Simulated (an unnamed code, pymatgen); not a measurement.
# Which functional gets the lattice constants of SrGaSnH right?

SrGaSnH in the trigonal space group P3m1; a = 4.483 Å and c = 5.191 Å, as measured (Journal of the American Chemical Society 130, 12139 (2008)). The cell and the atoms were relaxed at zero pressure with three functionals in the unnamed code.

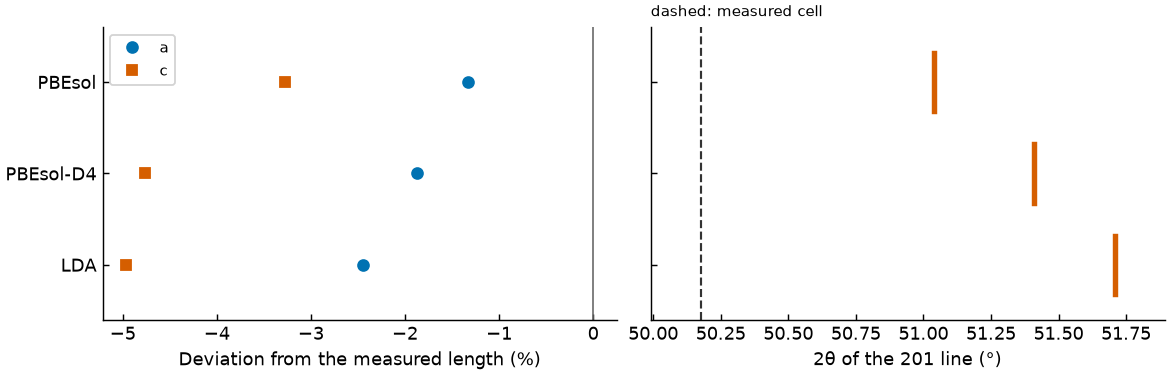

The volume deviates by −9.6 % with LDA, the smallest cell, to −5.8 % with PBEsol, the largest. The dispersion correction in PBEsol-D4 makes the cell's volume 2.6 % smaller than with PBEsol alone, most of all along c. Measured against experiment, every functional gives a smaller c/a, by 1.9 % or more. That can be an error that they share or lie with the measured cell, its temperature for one. In a powder pattern that matters: with Cu Kα radiation (1.5418 Å) the (201) line stands at 50.17° for the measured cell and between 51.04° and 51.71° for the computed ones. The computed cells leave out thermal expansion and zero-point motion, which usually make a real cell slightly larger; the temperature of the measurement isn't recorded.

| functional | a (Å) | c (Å) | volume (%) |
| --- | --- | --- | --- |
| measured | 4.483 | 5.191 |  |
| LDA | 4.373 | 4.933 | −9.6 |
| PBEsol-D4 | 4.399 | 4.944 | −8.3 |
| PBEsol | 4.423 | 5.021 | −5.8 |

Measured cost of the runs behind these results (SrGaSnH), all on 2 threads of Arm Neoverse N1, shared host:

| program | run | level | atoms | k-mesh | cutoff | wall time |
| --- | --- | --- | --- | --- | --- | --- |
| pymatgen | X-ray powder pattern | – | – | – | – | 2.8 s |
| unnamed code | cell relaxation | PBEsol | 4 | 9×9×7 | 420 eV | 100 s |
| unnamed code | cell relaxation | LDA | 4 | 9×9×7 | 420 eV | 2.4 min |
| unnamed code | cell relaxation | PBEsol-D4 | 4 | 9×9×7 | 420 eV | 98 s |
